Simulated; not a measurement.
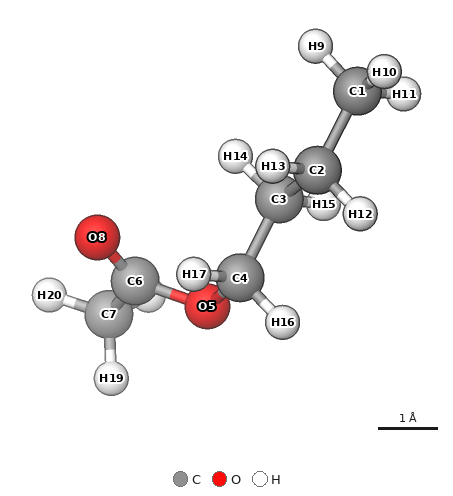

Figure 1. The starting structure (ball-and-stick view, seen at a tilt; atoms are numbered from 1 in the order of the input). Bond lengths as drawn: C–C 1.50 to 1.52 Å, C–H 1.09 to 1.10 Å and C–O 1.20 to 1.43 Å.

# Molecular dynamics, with input and output: C₆H₁₂O₂ (part 1 of 4)

The run: molecular dynamics of C₆H₁₂O₂, SMILES CCCCOC(C)=O. Method and program: RKS BLYP-d3bj/6-31G*.

The geometry comes from this level: PBE0-D4/def2-TZVP. Figures and captions count atoms from 1; the log counts them from 0 in places.

## The input
```yaml
crystal:
  periodic: [false, false, false]
  atoms:
    - {symbol: C, position_ang: [-1.474951, -1.406174, -2.534784]}
    - {symbol: C, position_ang: [-0.769900, -0.160332, -2.027532]}
    - {symbol: C, position_ang: [-0.111133, -0.370930, -0.673766]}
    - {symbol: C, position_ang: [0.589554, 0.877879, -0.189328]}
    - {symbol: O, position_ang: [1.262559, 0.660829, 1.055443]}
    - {symbol: C, position_ang: [0.522603, 0.794478, 2.165243]}
    - {symbol: C, position_ang: [1.342100, 0.520638, 3.389035]}
    - {symbol: O, position_ang: [-0.641041, 1.095332, 2.163249]}
    - {symbol: H, position_ang: [-2.257278, -1.724179, -1.840459]}
    - {symbol: H, position_ang: [-1.942374, -1.233792, -3.506701]}
    - {symbol: H, position_ang: [-0.773914, -2.238106, -2.645134]}
    - {symbol: H, position_ang: [-0.014328, 0.156638, -2.756022]}
    - {symbol: H, position_ang: [-1.488144, 0.664037, -1.955173]}
    - {symbol: H, position_ang: [-0.865124, -0.663065, 0.063350]}
    - {symbol: H, position_ang: [0.615935, -1.188154, -0.735070]}
    - {symbol: H, position_ang: [1.376441, 1.179781, -0.883155]}
    - {symbol: H, position_ang: [-0.119938, 1.699807, -0.072561]}
    - {symbol: H, position_ang: [1.711475, -0.506432, 3.362116]}
    - {symbol: H, position_ang: [2.212685, 1.178351, 3.411181]}
    - {symbol: H, position_ang: [0.733171, 0.672793, 4.276465]}
basis:
  gaussian: {orbitals: "6-31G*"}
hamiltonian: {xc: {name: BLYP}, dispersion: d3bj}
md: {timestep: 1 fs, n_steps: 50, ensemble: nve, temperature: 700, initial_velocities: maxwell_boltzmann, seed: 561}
```

Launched with:
```bash
dft run in.yaml --threads 2 --pin off --events-out ev --progress --plain --max-ram 32768MiB --backend cpu
```

## The program's output
```
Functional definition: BLYP
  name "BLYP"
  cite "Becke, Phys. Rev. A 38, 3098 (1988) doi:10.1103/PhysRevA.38.3098"
  cite "Lee, Yang & Parr, Phys. Rev. B 37, 785 (1988) doi:10.1103/PhysRevB.37.785"
  parameter beta = 0.0042
  parameter a = 0.04918
  parameter b = 0.132
  parameter c = 0.2533
  parameter d = 0.349
  exchange = b88_x(beta = beta)
  correlation = lyp_c(a = a, b = b, c = c, d = d)
1800 factors; their error is unknown
mean field evaluation 1: about -10490.2806 eV, gradient 8.9e1 eV
mean field evaluation 2: about -10464.0339 eV, gradient 1.4e2 eV
mean field evaluation 4: about -10507.7862 eV, gradient 1.0e1 eV
mean field evaluation 8: about -10507.9729 eV, gradient 4.1e-1 eV
mean field evaluation 16: about -10507.8387 eV, gradient 6.0e-4 eV
mean field -10507.83874412 eV, -386.1559513773 hartree, gradient 5.5e-5 eV, S^2 0.000000; 0 other end points of the search recorded, 0 dependent functions left out
the calculation of the forces begins
reference -10507.83907801 eV, -386.1559636478 hartree; 32, 32 occupied and 112, 112 virtual orbitals, 1800 factors
md step     0: t =     0.00 fs  T =   700.0 K  F+E_penalty+E_count = -10508.69177168 eV  E_kin = 1.628676 eV  conserved = -10507.06309569 eV  (30 SCF iters)
these checks for a lower state are left out or cut short: starts, cluster_reference, orbital_swaps, neighbouring_geometries, increment
1800 factors; their error is unknown
mean field -10507.69117973 eV, -386.1505284861 hartree, gradient 2.3e-5 eV, S^2 0.000000; 0 other end points of the search recorded, 0 dependent functions left out
the calculation of the forces begins
reference -10507.69151461 eV, -386.1505407927 hartree; 32, 32 occupied and 112, 112 virtual orbitals, 1800 factors
md step     1: t =     1.00 fs  T =   642.7 K  F+E_penalty+E_count = -10508.54386910 eV  E_kin = 1.495330 eV  conserved = -10507.04853861 eV  (32 SCF iters, 3 dispersion substeps)
[... from here on the SCF iterations and repeated set-up lines of each step are left out, up to the last step ...]
md step     2: t =     2.00 fs  T =   507.9 K  F+E_penalty+E_count = -10508.21377175 eV  E_kin = 1.181735 eV  conserved = -10507.03203677 eV  (32 SCF iters, 3 dispersion substeps)
md step     3: t =     3.00 fs  T =   395.3 K  F+E_penalty+E_count = -10507.94563635 eV  E_kin = 0.919704 eV  conserved = -10507.02593256 eV  (32 SCF iters, 3 dispersion substeps)
md step     4: t =     4.00 fs  T =   350.1 K  F+E_penalty+E_count = -10507.84212147 eV  E_kin = 0.814613 eV  conserved = -10507.02750891 eV  (33 SCF iters, 3 dispersion substeps)
md step     5: t =     5.00 fs  T =   364.5 K  F+E_penalty+E_count = -10507.88167992 eV  E_kin = 0.848070 eV  conserved = -10507.03360968 eV  (32 SCF iters, 3 dispersion substeps)
md step     6: t =     6.00 fs  T =   396.0 K  F+E_penalty+E_count = -10507.96565933 eV  E_kin = 0.921254 eV  conserved = -10507.04440561 eV  (32 SCF iters, 3 dispersion substeps)
md step     7: t =     7.00 fs  T =   381.9 K  F+E_penalty+E_count = -10507.94005020 eV  E_kin = 0.888571 eV  conserved = -10507.05147931 eV  (33 SCF iters, 3 dispersion substeps)
md step     8: t =     8.00 fs  T =   306.1 K  F+E_penalty+E_count = -10507.74645397 eV  E_kin = 0.712241 eV  conserved = -10507.03421264 eV  (33 SCF iters, 3 dispersion substeps)
md step     9: t =     9.00 fs  T =   281.3 K  F+E_penalty+E_count = -10507.66835599 eV  E_kin = 0.654474 eV  conserved = -10507.01388203 eV  (35 SCF iters, 3 dispersion substeps)
md step    10: t =    10.00 fs  T =   395.5 K  F+E_penalty+E_count = -10507.96164047 eV  E_kin = 0.920112 eV  conserved = -10507.04152833 eV  (33 SCF iters, 3 dispersion substeps)
md step    11: t =    11.00 fs  T =   513.8 K  F+E_penalty+E_count = -10508.25757284 eV  E_kin = 1.195432 eV  conserved = -10507.06214129 eV  (34 SCF iters, 3 dispersion substeps)
md step    12: t =    12.00 fs  T =   506.0 K  F+E_penalty+E_count = -10508.22704569 eV  E_kin = 1.177226 eV  conserved = -10507.04981947 eV  (33 SCF iters, 3 dispersion substeps)
md step    13: t =    13.00 fs  T =   415.5 K  F+E_penalty+E_count = -10508.00062380 eV  E_kin = 0.966652 eV  conserved = -10507.03397158 eV  (33 SCF iters, 3 dispersion substeps)
md step    14: t =    14.00 fs  T =   334.9 K  F+E_penalty+E_count = -10507.80720386 eV  E_kin = 0.779273 eV  conserved = -10507.02793044 eV  (34 SCF iters, 3 dispersion substeps)
md step    15: t =    15.00 fs  T =   309.0 K  F+E_penalty+E_count = -10507.74767920 eV  E_kin = 0.719013 eV  conserved = -10507.02866597 eV  (35 SCF iters, 3 dispersion substeps)
md step    16: t =    16.00 fs  T =   334.9 K  F+E_penalty+E_count = -10507.81294341 eV  E_kin = 0.779221 eV  conserved = -10507.03372212 eV  (34 SCF iters, 3 dispersion substeps)
md step    17: t =    17.00 fs  T =   376.6 K  F+E_penalty+E_count = -10507.92028169 eV  E_kin = 0.876342 eV  conserved = -10507.04393986 eV  (33 SCF iters, 3 dispersion substeps)
md step    18: t =    18.00 fs  T =   373.7 K  F+E_penalty+E_count = -10507.92168717 eV  E_kin = 0.869413 eV  conserved = -10507.05227411 eV  (54 SCF iters, 3 dispersion substeps)
md step    19: t =    19.00 fs  T =   299.4 K  F+E_penalty+E_count = -10507.73476459 eV  E_kin = 0.696656 eV  conserved = -10507.03810892 eV  (33 SCF iters, 3 dispersion substeps)
md step    20: t =    20.00 fs  T =   251.8 K  F+E_penalty+E_count = -10507.60178388 eV  E_kin = 0.585966 eV  conserved = -10507.01581815 eV  (33 SCF iters, 3 dispersion substeps)
md step    21: t =    21.00 fs  T =   331.1 K  F+E_penalty+E_count = -10507.80878661 eV  E_kin = 0.770316 eV  conserved = -10507.03847096 eV  (34 SCF iters, 3 dispersion substeps)
md step    22: t =    22.00 fs  T =   431.3 K  F+E_penalty+E_count = -10508.06140138 eV  E_kin = 1.003599 eV  conserved = -10507.05780283 eV  (32 SCF iters, 3 dispersion substeps)
md step    23: t =    23.00 fs  T =   433.8 K  F+E_penalty+E_count = -10508.05621003 eV  E_kin = 1.009263 eV  conserved = -10507.04694731 eV  (32 SCF iters, 3 dispersion substeps)
md step    24: t =    24.00 fs  T =   373.4 K  F+E_penalty+E_count = -10507.90270105 eV  E_kin = 0.868759 eV  conserved = -10507.03394204 eV  (33 SCF iters, 3 dispersion substeps)
md step    25: t =    25.00 fs  T =   325.6 K  F+E_penalty+E_count = -10507.78723782 eV  E_kin = 0.757604 eV  conserved = -10507.02963403 eV  (33 SCF iters, 3 dispersion substeps)
md step    26: t =    26.00 fs  T =   323.8 K  F+E_penalty+E_count = -10507.78342582 eV  E_kin = 0.753401 eV  conserved = -10507.03002459 eV  (33 SCF iters, 3 dispersion substeps)
md step    27: t =    27.00 fs  T =   366.4 K  F+E_penalty+E_count = -10507.88604895 eV  E_kin = 0.852448 eV  conserved = -10507.03360067 eV  (33 SCF iters, 3 dispersion substeps)
md step    28: t =    28.00 fs  T =   426.6 K  F+E_penalty+E_count = -10508.03487423 eV  E_kin = 0.992654 eV  conserved = -10507.04222012 eV  (33 SCF iters, 3 dispersion substeps)
md step    29: t =    29.00 fs  T =   452.6 K  F+E_penalty+E_count = -10508.10386247 eV  E_kin = 1.053053 eV  conserved = -10507.05080954 eV  (33 SCF iters, 3 dispersion substeps)
md step    30: t =    30.00 fs  T =   410.8 K  F+E_penalty+E_count = -10507.99778140 eV  E_kin = 0.955855 eV  conserved = -10507.04192678 eV  (33 SCF iters, 3 dispersion substeps)
md step    31: t =    31.00 fs  T =   369.6 K  F+E_penalty+E_count = -10507.88117336 eV  E_kin = 0.859896 eV  conserved = -10507.02127709 eV  (34 SCF iters, 3 dispersion substeps)
md step    32: t =    32.00 fs  T =   426.1 K  F+E_penalty+E_count = -10508.02682706 eV  E_kin = 0.991491 eV  conserved = -10507.03533572 eV  (34 SCF iters, 3 dispersion substeps)
md step    33: t =    33.00 fs  T =   513.8 K  F+E_penalty+E_count = -10508.25078852 eV  E_kin = 1.195517 eV  conserved = -10507.05527165 eV  (33 SCF iters, 3 dispersion substeps)
md step    34: t =    34.00 fs  T =   520.5 K  F+E_penalty+E_count = -10508.25891559 eV  E_kin = 1.211080 eV  conserved = -10507.04783514 eV  (33 SCF iters, 3 dispersion substeps)
md step    35: t =    35.00 fs  T =   463.5 K  F+E_penalty+E_count = -10508.11413824 eV  E_kin = 1.078376 eV  conserved = -10507.03576213 eV  (33 SCF iters, 3 dispersion substeps)
md step    36: t =    36.00 fs  T =   409.0 K  F+E_penalty+E_count = -10507.98346330 eV  E_kin = 0.951662 eV  conserved = -10507.03180163 eV  (33 SCF iters, 3 dispersion substeps)
md step    37: t =    37.00 fs  T =   387.8 K  F+E_penalty+E_count = -10507.93407662 eV  E_kin = 0.902383 eV  conserved = -10507.03169375 eV  (33 SCF iters, 3 dispersion substeps)
md step    38: t =    38.00 fs  T =   401.4 K  F+E_penalty+E_count = -10507.96788449 eV  E_kin = 0.933977 eV  conserved = -10507.03390734 eV  (33 SCF iters, 3 dispersion substeps)
md step    39: t =    39.00 fs  T =   431.3 K  F+E_penalty+E_count = -10508.04476605 eV  E_kin = 1.003514 eV  conserved = -10507.04125246 eV  (32 SCF iters, 3 dispersion substeps)
md step    40: t =    40.00 fs  T =   432.8 K  F+E_penalty+E_count = -10508.05691762 eV  E_kin = 1.007041 eV  conserved = -10507.04987698 eV  (33 SCF iters, 3 dispersion substeps)
md step    41: t =    41.00 fs  T =   370.9 K  F+E_penalty+E_count = -10507.90606788 eV  E_kin = 0.862923 eV  conserved = -10507.04314446 eV  (33 SCF iters, 3 dispersion substeps)
md step    42: t =    42.00 fs  T =   302.6 K  F+E_penalty+E_count = -10507.72715666 eV  E_kin = 0.704149 eV  conserved = -10507.02300718 eV  (33 SCF iters, 3 dispersion substeps)
md step    43: t =    43.00 fs  T =   324.6 K  F+E_penalty+E_count = -10507.78932291 eV  E_kin = 0.755155 eV  conserved = -10507.03416752 eV  (33 SCF iters, 3 dispersion substeps)
md step    44: t =    44.00 fs  T =   384.8 K  F+E_penalty+E_count = -10507.94839395 eV  E_kin = 0.895247 eV  conserved = -10507.05314737 eV  (32 SCF iters, 3 dispersion substeps)
md step    45: t =    45.00 fs  T =   380.4 K  F+E_penalty+E_count = -10507.93082632 eV  E_kin = 0.885144 eV  conserved = -10507.04568229 eV  (32 SCF iters, 3 dispersion substeps)
md step    46: t =    46.00 fs  T =   330.6 K  F+E_penalty+E_count = -10507.80302992 eV  E_kin = 0.769209 eV  conserved = -10507.03382120 eV  (32 SCF iters, 3 dispersion substeps)
md step    47: t =    47.00 fs  T =   299.6 K  F+E_penalty+E_count = -10507.72783523 eV  E_kin = 0.696981 eV  conserved = -10507.03085390 eV  (32 SCF iters, 3 dispersion substeps)
md step    48: t =    48.00 fs  T =   311.2 K  F+E_penalty+E_count = -10507.75585573 eV  E_kin = 0.724024 eV  conserved = -10507.03183175 eV  (33 SCF iters, 3 dispersion substeps)
md step    49: t =    49.00 fs  T =   359.5 K  F+E_penalty+E_count = -10507.87078762 eV  E_kin = 0.836472 eV  conserved = -10507.03431556 eV  (33 SCF iters, 3 dispersion substeps)
these checks for a lower state are left out or cut short: starts, cluster_reference, orbital_swaps, neighbouring_geometries, increment
1800 factors; their error is unknown
mean field -10507.18897228 eV, -386.1320727030 hartree, gradient 2.7e-5 eV, S^2 0.000000; 0 other end points of the search recorded, 0 dependent functions left out
the calculation of the forces begins
reference -10507.18931694 eV, -386.1320853687 hartree; 32, 32 occupied and 112, 112 virtual orbitals, 1800 factors
1800 factors; their error is unknown
mean field evaluation 416: about -10507.1890 eV, gradient 5.2e-2 eV
mean field -10507.18897228 eV, -386.1320727030 hartree, gradient 2.5e-5 eV, S^2 0.000000; 1 other end points of the search recorded, 0 dependent functions left out
the calculation of the forces begins
reference -10507.18931694 eV, -386.1320853687 hartree; 32, 32 occupied and 112, 112 virtual orbitals, 1800 factors
md step    50: t =    50.00 fs  T =   423.5 K  F+E_penalty+E_count = -10508.02654795 eV  E_kin = 0.985446 eV  conserved = -10507.04110223 eV  (53 SCF iters, 3 dispersion substeps)
```

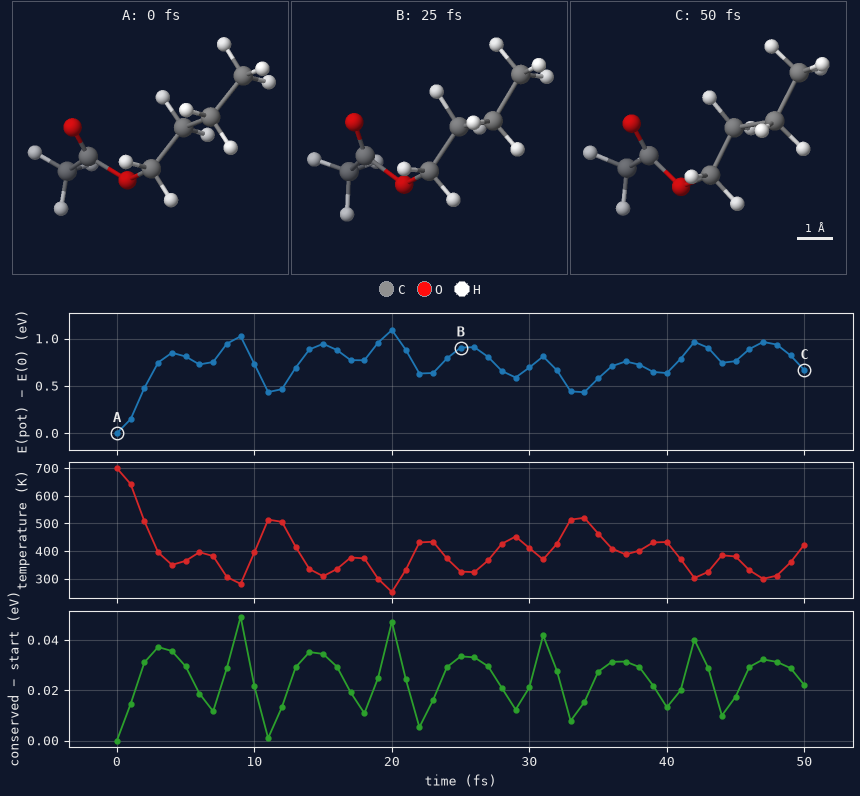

Figure 2. Frames of the molecular dynamics (ball-and-stick, seen at a tilt) above the curves, on which the letters mark them. The trajectory kept here has 51 frames over 50 fs. The temperature starts at 700 K, ranges from 252 to 700 K and averages 390 K over the second half. The potential energy ends 0.665 eV above its first value. The conserved quantity stays within 0.049 eV. After an unweighted best fit of the last frame on the first, the root-mean-square displacement is 0.31 Å, and O8 has moved furthest (0.52 Å).

```
Total energy: -10508.02689260 eV, -386.1628657066 hartree
Atom 0 at    -1.588363    -1.436926    -2.457161 Å, force     0.320476    -0.518673     0.220687 eV/Å
Atom 1 at    -0.592470    -0.304480    -2.081433 Å, force     1.611986    -0.018939    -1.374194 eV/Å
Atom 2 at    -0.218815    -0.207044    -0.557284 Å, force    -0.517900    -0.650061    -1.283610 eV/Å
Atom 3 at     0.658705     1.036212    -0.327892 Å, force     0.380786    -0.534881     0.177451 eV/Å
Atom 4 at     1.295887     0.927997     1.020099 Å, force     0.319332    -0.132838    -0.611959 eV/Å
Atom 5 at     0.527986     0.692401     2.125968 Å, force    -0.178622     1.101684     0.446409 eV/Å
Atom 6 at     1.301856     0.379601     3.384384 Å, force     1.640997     0.718962     1.208020 eV/Å
Atom 7 at    -0.668737     0.910756     2.239561 Å, force    -0.734659    -0.207392    -0.916622 eV/Å
Atom 8 at    -2.397840    -1.401668    -1.721944 Å, force    -0.470736    -0.150754     0.045972 eV/Å
Atom 9 at    -2.041672    -1.378172    -3.483033 Å, force     0.457486     0.186904     0.561810 eV/Å
Atom 10 at    -1.106871    -2.463998    -2.352276 Å, force    -0.336516     0.947280    -0.109329 eV/Å
Atom 11 at     0.357984    -0.451026    -2.728641 Å, force    -0.844315     0.027813     0.961330 eV/Å
Atom 12 at    -0.907453     0.699967    -2.430963 Å, force    -0.558503    -0.181856     0.125895 eV/Å
Atom 13 at    -1.210718    -0.131780    -0.012000 Å, force     1.202336    -0.258913    -0.009412 eV/Å
Atom 14 at     0.384695    -1.148389    -0.312024 Å, force    -0.842239     0.988746     0.223208 eV/Å
Atom 15 at     1.512970     1.068341    -1.066365 Å, force    -0.398189    -0.228269     0.818601 eV/Å
Atom 16 at     0.124105     1.992828    -0.483154 Å, force    -0.163852    -0.159003     0.532835 eV/Å
Atom 17 at     1.539291    -0.723778     3.523827 Å, force    -0.387811     1.003995    -0.065846 eV/Å
Atom 18 at     2.322123     0.955687     3.423694 Å, force    -1.484297    -0.960583    -0.167128 eV/Å
Atom 19 at     0.634311     0.810212     4.215312 Å, force     0.984240    -0.973221    -0.784118 eV/Å
Dipole moment:     0.256172    -0.111529    -0.252133 e Å
```

## Trajectory as extended XYZ (Å, eV, eV/Å), 40 of the 51 frames kept, from step=0 to step=50
```
20
Properties=species:S:1:pos:R:3:forces:R:3 step=0 time_fs=0.0 energy=-10508.69177 temperature=700.0
C    -1.4750   -1.4062   -2.5348   -0.1179  -0.1723  -0.1065
C    -0.7699   -0.1603   -2.0275   -0.0192   0.1695  -0.1406
C    -0.1111   -0.3709   -0.6738   -0.0202  -0.2091   0.1064
C     0.5896    0.8779   -0.1893   -0.1038   0.3014  -0.3920
O     1.2626    0.6608    1.0554    1.2749  -0.2700  -0.3389
C     0.5226    0.7945    2.1652    0.7825  -0.2226   0.5242
C     1.3421    0.5206    3.3890    0.2114  -0.0673   0.2186
O    -0.6410    1.0953    2.1632   -2.1379   0.5428   0.0657
H    -2.2573   -1.7242   -1.8405   -0.2559  -0.1179   0.2168
H    -1.9424   -1.2338   -3.5067   -0.1610   0.0405  -0.3220
H    -0.7739   -2.2381   -2.6451    0.2149  -0.2803  -0.0394
H    -0.0143    0.1566   -2.7560    0.2341   0.1141  -0.2384
H    -1.4881    0.6640   -1.9552   -0.2232   0.2719   0.0098
H    -0.8651   -0.6631    0.0634   -0.2110  -0.0899   0.2248
H     0.6159   -1.1882   -0.7351    0.2150  -0.2626   0.0016
H     1.3764    1.1798   -0.8832    0.2371   0.1053  -0.2166
H    -0.1199    1.6998   -0.0726   -0.2074   0.2448   0.0171
H     1.7115   -0.5064    3.3621    0.1521  -0.3372   0.0463
H     2.2127    1.1784    3.4112    0.3101   0.1964   0.0617
H     0.7332    0.6728    4.2765   -0.1745   0.0427   0.3014
```

The run behind this (20 atoms in its input) took 2.4 min (wall time) on 2 threads of AMD EPYC 7R13. The host was shared, and the program was a development build.
